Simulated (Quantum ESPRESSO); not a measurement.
# MnS2 (Hauerite): parallel and opposed starts, part 2 of 3

A self-consistent run ends on one state, which hangs on the start. Several orders of MnS2 (Hauerite) are started in Quantum ESPRESSO and their energies compared.

Quantum ESPRESSO 7.5; LDA; plane waves with GBRV 1.5 LDA potentials, no spin-orbit coupling.

So far, largest spin moment in the atom's sphere (μB): step 2 (run 1, typed as ferro ++++) 4.06.

## 3. Run 2 (antiferro ++−−)

The input, pw.in:

```
&CONTROL
  calculation = 'scf'
  prefix = 'pwscf'
  outdir = './tmp'
  pseudo_dir = './pseudo'
  disk_io = 'nowf'
/
&SYSTEM
  ibrav = 0
  celldm(1) = 8
  nat = 12
  ntyp = 3
  ecutwfc = 40
  ecutrho = 280
  nbnd = 70
  occupations = 'smearing'
  smearing = 'fd'
  degauss = 0.00367493
  nspin = 2
  starting_magnetization(1) = 0.3
  starting_magnetization(2) = -0.3
  starting_magnetization(3) = 0
/
&ELECTRONS
  conv_thr = 2.4d-08
  electron_maxstep = 150
  mixing_beta = 0.3
/
ATOMIC_SPECIES
Mn1    54.9380 mn_lda_v1.5.uspp.F.UPF
Mn2    54.9380 mn_lda_v1.5.uspp.F.UPF
S      32.0600 s_lda_v1.4.uspp.F.UPF
CELL_PARAMETERS alat
   1.4402075227304    0.0000000000000    0.0000000000000
   0.0000000000000    1.4402075227304    0.0000000000000
   0.0000000000000    0.0000000000000    1.4402075227304
ATOMIC_POSITIONS crystal
Mn1     0.0000000000    0.0000000000    0.0000000000
Mn1     0.5000000000    0.0000000000    0.5000000000
Mn2     0.5000000000    0.5000000000    0.0000000000
Mn2     0.0000000000    0.5000000000    0.5000000000
S       0.4012000000    0.4012000000    0.4012000000
S       0.0988000000    0.5988000000    0.9012000000
S       0.9012000000    0.0988000000    0.5988000000
S       0.5988000000    0.9012000000    0.0988000000
S       0.5988000000    0.5988000000    0.5988000000
S       0.9012000000    0.4012000000    0.0988000000
S       0.0988000000    0.9012000000    0.4012000000
S       0.4012000000    0.0988000000    0.9012000000
K_POINTS automatic
4 4 4 0 0 0
```

On the command line:

```bash
> OMP_NUM_THREADS=1 mpirun -n 4 pw.x -nk 4 -in pw.in > pw.out
```

Output:

```text
[banner, memory and clock lines left out]
Program PWSCF v.7.5 starts

     Message from routine setup:
     using ibrav=0 with symmetry is DISCOURAGED, use correct ibrav instead

     bravais-lattice index     =            0
     lattice parameter (alat)  =       8.0000  a.u.
     unit-cell volume          =    1529.4849 (a.u.)^3
     number of atoms/cell      =           12
     number of atomic types    =            3
     number of electrons       =       108.00
     number of Kohn-Sham states=           70
     kinetic-energy cutoff     =      40.0000  Ry
     charge density cutoff     =     280.0000  Ry
     scf convergence threshold =      2.4E-08
     mixing beta               =       0.3000
     number of iterations used =            8  plain     mixing
     Exchange-correlation=  SLA  PZ   NOGX NOGC
                           (   1   1   0   0   0   0   0)

     celldm(1)=   8.000000  celldm(2)=   0.000000  celldm(3)=   0.000000
     celldm(4)=   0.000000  celldm(5)=   0.000000  celldm(6)=   0.000000

     crystal axes: (cart. coord. in units of alat)
               a(1) = (   1.440208   0.000000   0.000000 )
               a(2) = (   0.000000   1.440208   0.000000 )
               a(3) = (   0.000000   0.000000   1.440208 )

     reciprocal axes: (cart. coord. in units 2 pi/alat)
               b(1) = (  0.694344  0.000000  0.000000 )
               b(2) = (  0.000000  0.694344  0.000000 )
               b(3) = (  0.000000  0.000000  0.694344 )

     PseudoPot. # 1 for Mn read from file:
     mn_lda_v1.5.uspp.F.UPF
     Pseudo is Ultrasoft + core correction, Zval = 15.0

     PseudoPot. # 2 for Mn read from file:
     mn_lda_v1.5.uspp.F.UPF
     Pseudo is Ultrasoft + core correction, Zval = 15.0

     PseudoPot. # 3 for S  read from file:
     s_lda_v1.4.uspp.F.UPF
     Pseudo is Ultrasoft + core correction, Zval =  6.0

     atomic species   valence    mass     pseudopotential
     Mn1              15.00    54.93800     Mn( 1.00)
     Mn2              15.00    54.93800     Mn( 1.00)
     S                 6.00    32.06000     S ( 1.00)

     Starting magnetic structure
     atomic species   magnetization
     Mn1             0.300
     Mn2            -0.300
     S               0.000

      4 Sym. Ops., with inversion, found ( 2 have fractional translation)

   Cartesian axes

     site n.     atom                  positions (alat units)
         1        Mn1    tau(   1) = (   0.0000000   0.0000000   0.0000000  )
         2        Mn1    tau(   2) = (   0.7201038   0.0000000   0.7201038  )
         3        Mn2    tau(   3) = (   0.7201038   0.7201038   0.0000000  )
         4        Mn2    tau(   4) = (   0.0000000   0.7201038   0.7201038  )
         5        S      tau(   5) = (   0.5778113   0.5778113   0.5778113  )
         6        S      tau(   6) = (   0.1422925   0.8623963   1.2979150  )
         7        S      tau(   7) = (   1.2979150   0.1422925   0.8623963  )
         8        S      tau(   8) = (   0.8623963   1.2979150   0.1422925  )
         9        S      tau(   9) = (   0.8623963   0.8623963   0.8623963  )
        10        S      tau(  10) = (   1.2979150   0.5778113   0.1422925  )
        11        S      tau(  11) = (   0.1422925   1.2979150   0.5778113  )
        12        S      tau(  12) = (   0.5778113   0.1422925   1.2979150  )

     number of k points=    30  Fermi-Dirac smearing, width (Ry)=  0.0037
                       cart. coord. in units 2pi/alat
        k(    1) = (   0.0000000   0.0000000   0.0000000), wk =   0.0156250
        k(    2) = (   0.0000000   0.0000000   0.1735861), wk =   0.0312500
        k(    3) = (   0.0000000   0.0000000  -0.3471722), wk =   0.0156250
        k(    4) = (   0.0000000   0.1735861   0.1735861), wk =   0.0625000
        k(    5) = (   0.0000000   0.1735861  -0.3471722), wk =   0.0312500
        [... 25 further k-points ...]

     Dense  grid:   121265 G-vectors     FFT dimensions: (  64,  64,  64)

     Smooth grid:    52299 G-vectors     FFT dimensions: (  48,  48,  48)

     Check: negative core charge=   -0.000027
     Generating pointlists ...
     new r_m :   0.2524 (alat units)  2.0191 (a.u.) for type    1
     new r_m :   0.2524 (alat units)  2.0191 (a.u.) for type    2
     new r_m :   0.2033 (alat units)  1.6266 (a.u.) for type    3

     Initial potential from superposition of free atoms

     starting charge     105.9995, renormalised to     108.0000
     Starting wfcs are   84 randomized atomic wfcs

     Self-consistent Calculation

     iteration #  1     ecut=    40.00 Ry     beta= 0.30
     Davidson diagonalization with overlap
     ethr =  1.00E-02,  avg # of iterations =  3.2

     total energy              =   -1037.27795962 Ry
     estimated scf accuracy    <       1.29207174 Ry

     total magnetization       =    -0.00 Bohr mag/cell
     absolute magnetization    =    17.39 Bohr mag/cell

     iteration #  2     ecut=    40.00 Ry     beta= 0.30
     Davidson diagonalization with overlap
     ethr =  1.20E-03,  avg # of iterations =  2.1

     total energy              =   -1037.59784776 Ry
     estimated scf accuracy    <       0.23734290 Ry

     total magnetization       =    -0.00 Bohr mag/cell
     absolute magnetization    =    16.95 Bohr mag/cell

     [... further iterations left out ...]

     iteration # 12     ecut=    40.00 Ry     beta= 0.30
     Davidson diagonalization with overlap
     ethr =  8.34E-10,  avg # of iterations =  1.4

     negative rho (up, down):  6.014E-04 6.014E-04

     total energy              =   -1037.64436771 Ry
     estimated scf accuracy    <       0.00000022 Ry

     total magnetization       =     0.00 Bohr mag/cell
     absolute magnetization    =    17.51 Bohr mag/cell

     iteration # 13     ecut=    40.00 Ry     beta= 0.30
     Davidson diagonalization with overlap
     ethr =  2.08E-10,  avg # of iterations =  3.2

     negative rho (up, down):  6.011E-04 6.011E-04

     Magnetic moment per site  (integrated on atomic sphere of radius R)
     atom   1 (R=0.252)  charge= 13.2182  magn=  3.9982
     atom   2 (R=0.252)  charge= 13.2182  magn=  3.9982
     atom   3 (R=0.252)  charge= 13.2182  magn= -3.9982
     atom   4 (R=0.252)  charge= 13.2182  magn= -3.9982
     atom   5 (R=0.203)  charge=  3.1298  magn= -0.0202
     atom   6 (R=0.203)  charge=  3.1298  magn= -0.0202
     atom   7 (R=0.203)  charge=  3.1298  magn=  0.0202
     atom   8 (R=0.203)  charge=  3.1298  magn=  0.0202
     atom   9 (R=0.203)  charge=  3.1298  magn= -0.0202
     atom  10 (R=0.203)  charge=  3.1298  magn= -0.0202
     atom  11 (R=0.203)  charge=  3.1298  magn=  0.0202
     atom  12 (R=0.203)  charge=  3.1298  magn=  0.0202

     End of self-consistent calculation

     [... lines left out ...]
     the Fermi energy is     8.5482 ev

!    total energy              =   -1037.64436777 Ry
     estimated scf accuracy    <          2.6E-09 Ry
     smearing contrib. (-TS)   =      -0.00145989 Ry
     internal energy E=F+TS    =   -1037.64290788 Ry

     The total energy is F=E-TS. E is the sum of the following terms:
     one-electron contribution =    -594.40813852 Ry
     hartree contribution      =     335.75987034 Ry
     xc contribution           =    -172.41745670 Ry
     ewald contribution        =    -606.57718300 Ry

     total magnetization       =     0.00 Bohr mag/cell
     absolute magnetization    =    17.51 Bohr mag/cell

     convergence has been achieved in  13 iterations
```

Elapsed: 4 min, on 4 MPI ranks of Arm Neoverse V1, shared host; peak memory 1.4 GiB.

Spin moment in the atom's sphere by atom:

```csv
atom,spin moment in the atom's sphere (μB)
Mn1,4.00
Mn2,4.00
Mn3,-4.00
Mn4,-4.00
S5,-0.02
S6,-0.02
S7,0.02
S8,0.02
S9,-0.02
S10,-0.02
S11,0.02
S12,0.02
```

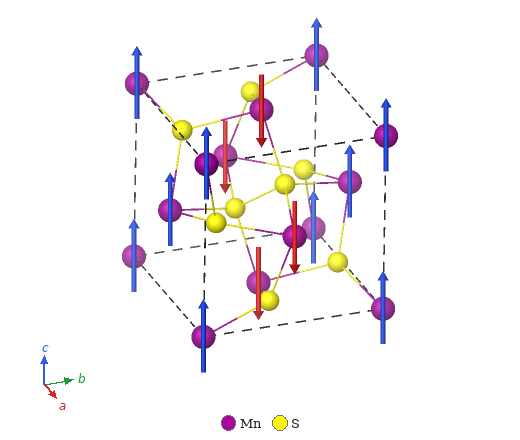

Spin moment in the atom's sphere as arrows, the longest 4.00 μB. Up and down stand for the sign. Arrows give size and sign along the axis of quantisation, drawn up and down the page. The two directions have two colours. Bonds to atoms that aren't drawn are left out. Some periodic images of atoms are drawn too.

Read from the output:

```
smearing term TS       : 0.01986 eV
magnetization          : 0 μB
absolute magnetization : 17.51 μB
final state            : antiferromagnetic
```

## 4. Run 3, typed as ferri +++−

Changes to pw.in since step 3:

```diff
@@ -14,3 +14,3 @@
   ecutrho = 280
-  nbnd = 70
+  nbnd = 74
   occupations = 'smearing'
@@ -39,3 +39,3 @@
 Mn1     0.5000000000    0.0000000000    0.5000000000
-Mn2     0.5000000000    0.5000000000    0.0000000000
+Mn1     0.5000000000    0.5000000000    0.0000000000
 Mn2     0.0000000000    0.5000000000    0.5000000000
```

Output:

```text
     [... lines left out ...]
Program PWSCF v.7.5 starts
     [... lines left out ...]
     number of atoms/cell      =           12
     [... lines left out ...]
     number of electrons       =       108.00
     number of Kohn-Sham states=           74
     kinetic-energy cutoff     =      40.0000  Ry
     charge density cutoff     =     280.0000  Ry
     scf convergence threshold =      2.4E-08
     [... lines left out ...]
      6 Sym. Ops., with inversion, found ( 4 have fractional translation)
     [... lines left out ...]
     number of k points=    14  Fermi-Dirac smearing, width (Ry)=  0.0037
     [... lines left out ...]
     iteration # 12     ecut=    40.00 Ry     beta= 0.30
     [... lines left out ...]
     Magnetic moment per site  (integrated on atomic sphere of radius R)
     atom   1 (R=0.252)  charge= 13.2101  magn=  4.0644
     atom   2 (R=0.252)  charge= 13.2101  magn=  4.0644
     atom   3 (R=0.252)  charge= 13.2101  magn=  4.0644
     atom   4 (R=0.252)  charge= 13.2278  magn= -3.8969
     atom   5 (R=0.203)  charge=  3.1301  magn=  0.0283
     atom   6 (R=0.203)  charge=  3.1301  magn=  0.0283
     atom   7 (R=0.203)  charge=  3.1301  magn=  0.0283
     atom   8 (R=0.203)  charge=  3.1346  magn=  0.0614
     atom   9 (R=0.203)  charge=  3.1301  magn=  0.0283
     atom  10 (R=0.203)  charge=  3.1301  magn=  0.0283
     atom  11 (R=0.203)  charge=  3.1301  magn=  0.0283
     atom  12 (R=0.203)  charge=  3.1346  magn=  0.0614
     [... lines left out ...]
     the Fermi energy is     8.5555 ev
!    total energy              =   -1037.63062237 Ry
     estimated scf accuracy    <          4.7E-09 Ry
     smearing contrib. (-TS)   =      -0.00279305 Ry
     [... lines left out ...]
     total magnetization       =     9.55 Bohr mag/cell
     absolute magnetization    =    17.86 Bohr mag/cell
     convergence has been achieved in  12 iterations
```

It took 2.1 min on 4 MPI ranks; peak memory 1.1 GiB; 8.3 min of CPU time.

Spin moment in the atom's sphere by atom:

```
atom  spin moment in the atom's sphere (μB)
 Mn1                                   4.06
 Mn2                                   4.06
 Mn3                                   4.06
 Mn4                                  -3.90
  S5                                   0.03
  S6                                   0.03
  S7                                   0.03
  S8                                   0.06
  S9                                   0.03
 S10                                   0.03
 S11                                   0.03
 S12                                   0.06
```

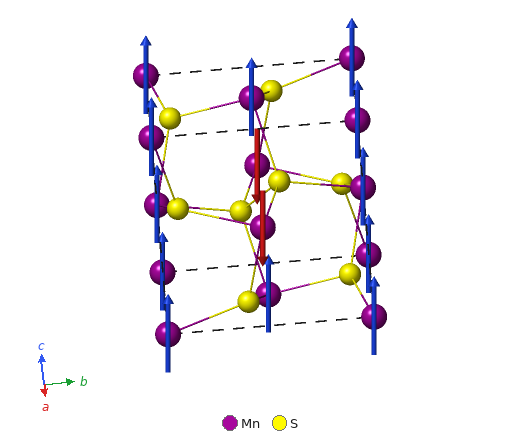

Spin moment in the atom's sphere as arrows, the longest 4.06 μB. Up and down stand for the sign. Arrows give size and sign along the axis of quantisation, drawn up and down the page. The two directions have two colours. Bonds to atoms that aren't drawn are left out. Some periodic images of atoms are drawn too.

Read from the output:

```yaml
smearing_term_ts: 0.03800 eV
magnetization: 9.555 μB
absolute_magnetization: 17.86 μB
final_state: ferrimagnetic
```

## 5. The states side by side

An order is kept where moments of 0.15 μB or more survive with the typed signs; meshes match where a doubled cell samples the same k points as the first cell.

Ferrimagnetic means that a moment over 0.15 μB on a transition or rare-earth metal, induced ones included, opposes the net moment. Orders:

| start | final state | typed order kept | energy over the lowest (meV a seeded atom) | largest site moment (μB) | net moment (μB a cell of the first run) | mesh matched | CPU time (s) |
| --- | --- | --- | --- | --- | --- | --- | --- |
| ferro ++++ | ferromagnetic | yes | 185.4 | 4.061 | 18.47 | yes | 434.2 |
| antiferro ++-- | antiferromagnetic | yes | 0 | 3.998 | 0 | yes | 965.4 |
| ferri +++- | ferrimagnetic | yes | 46.75 | 4.064 | 9.555 | yes | 500.2 |

## 6. The lowest state again, with its states saved

Changes to pw.in since step 4:

```diff
@@ -5,3 +5,3 @@
   pseudo_dir = './pseudo'
-  disk_io = 'nowf'
+  disk_io = 'low'
 /
@@ -39,3 +39,3 @@
 Mn1     0.5000000000    0.0000000000    0.5000000000
-Mn1     0.5000000000    0.5000000000    0.0000000000
+Mn2     0.5000000000    0.5000000000    0.0000000000
 Mn2     0.0000000000    0.5000000000    0.5000000000
```

Output:

```text
     [... lines left out ...]
Program PWSCF v.7.5 starts
     [... lines left out ...]
     number of atoms/cell      =           12
     [... lines left out ...]
     number of electrons       =       108.00
     number of Kohn-Sham states=           74
     kinetic-energy cutoff     =      40.0000  Ry
     charge density cutoff     =     280.0000  Ry
     scf convergence threshold =      2.4E-08
     [... lines left out ...]
      4 Sym. Ops., with inversion, found ( 2 have fractional translation)
     [... lines left out ...]
     number of k points=    30  Fermi-Dirac smearing, width (Ry)=  0.0037
     [... lines left out ...]
     iteration # 12     ecut=    40.00 Ry     beta= 0.30
     [... lines left out ...]
     Magnetic moment per site  (integrated on atomic sphere of radius R)
     atom   1 (R=0.252)  charge= 13.2181  magn=  3.9982
     atom   2 (R=0.252)  charge= 13.2181  magn=  3.9982
     atom   3 (R=0.252)  charge= 13.2182  magn= -3.9982
     atom   4 (R=0.252)  charge= 13.2182  magn= -3.9982
     atom   5 (R=0.203)  charge=  3.1298  magn= -0.0202
     atom   6 (R=0.203)  charge=  3.1298  magn= -0.0202
     atom   7 (R=0.203)  charge=  3.1298  magn=  0.0202
     atom   8 (R=0.203)  charge=  3.1298  magn=  0.0202
     atom   9 (R=0.203)  charge=  3.1298  magn= -0.0202
     atom  10 (R=0.203)  charge=  3.1298  magn= -0.0202
     atom  11 (R=0.203)  charge=  3.1298  magn=  0.0202
     atom  12 (R=0.203)  charge=  3.1298  magn=  0.0202
     [... lines left out ...]
     the Fermi energy is     8.5482 ev
!    total energy              =   -1037.64436777 Ry
     estimated scf accuracy    <          6.0E-09 Ry
     smearing contrib. (-TS)   =      -0.00145980 Ry
     [... lines left out ...]
     total magnetization       =     0.00 Bohr mag/cell
     absolute magnetization    =    17.51 Bohr mag/cell
     convergence has been achieved in  12 iterations
```

Run time: 4 min. Hardware: 4 MPI ranks; peak memory 1.4 GiB.

This step gave:

- smearing term TS: 0.01986 eV
- magnetization: 0 μB
- absolute magnetization: 17.51 μB
- final state: antiferromagnetic
- largest moment: 3.998 μB

(Part 2 of 3 ends here.)

[Logs and program files are shortened in this print: banners, set-up blocks, solver, clock and traceback lines can be left out without a mark of their own.]

[Logs are printed without paths, hosts, clocks, repeated set-up lines and the standing remarks that a program may print on its own settings, such as how far it seeks lower states.]

[Hosts, paths, dates, database ids (printed as entryN), source tags and the programs' standing remarks are cut or masked in the printed files.]

[Where a cell is said to come from a database of computed structures, the database is the Materials Project.]
